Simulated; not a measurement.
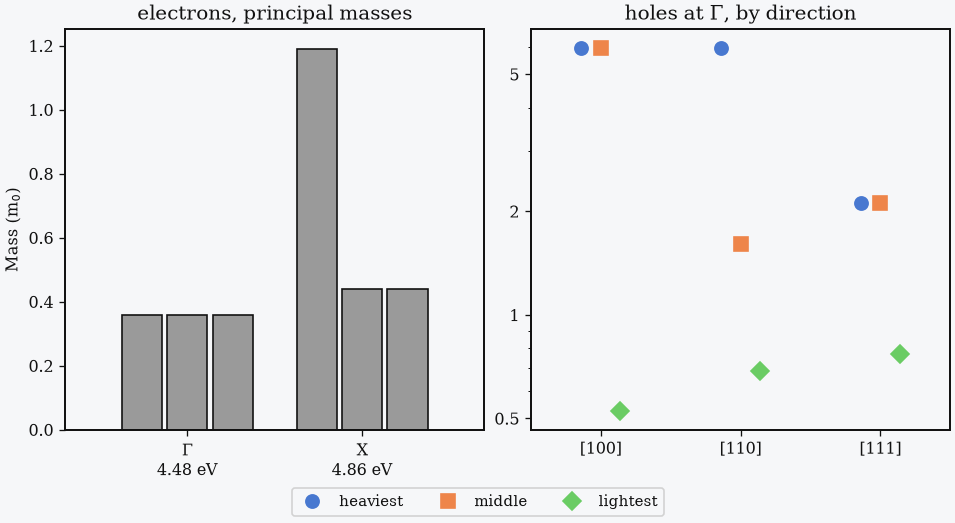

Effective masses at the band extrema of rocksalt CsI, space group Fm-3m (No. 225), 2 atoms in the primitive cell, in a cell relaxed beforehand (cubic a = 7.788 Å), in units of the free-electron mass, from finite differences of the levels. Left, the three principal masses of each conduction valley, with its energy above the valence top; right, the masses of the bands that meet at the valence top.

Method: r2SCAN, built-in PAW set, no spin polarisation, no spin-orbit coupling, 6×6×6 k mesh, 500 eV cutoff, fixed occupations.

> What are the masses of the lowest valley?

It lies at Γ, 4.48 eV above the valence top, and is isotropic with m* = 0.357.

> How do the hole masses depend on direction?

Along [100] 5.97, 5.97 and 0.524; along [110] 5.97, 1.6 and 0.689; along [111] 2.12, 2.12 and 0.769.

| valley | energy (eV) | valleys | m1 | m2 | m3 |
| --- | --- | --- | --- | --- | --- |
| Γ | 4.48 | 1 | 0.357 | 0.357 | 0.357 |
| X | 4.86 | 3 | 1.19 | 0.44 | 0.44 |

Spin-orbit coupling is left out, which matters for Cs and I. The PAW data sets were made with another functional. LDA, GGA and most meta-GGA functionals understate gaps. The usual form of CsI is CsCl-type. Without spin-orbit coupling the bands that meet at the top aren't the heavy and light holes of experiment. An understated gap makes light masses too light.

Timing: a run of the calculation behind this (2 atoms in its input, 3 SCF iterations) took 12 s on one thread of Arm Neoverse V2, with a peak memory of 0.61 GiB. The command was `dft run input.yaml --threads 1 --pin off --max-ram 3072MiB --backend cpu --events-out ev --progress --plain --runs-dir out`. The host was shared, so the time is rough. The program was a development build.
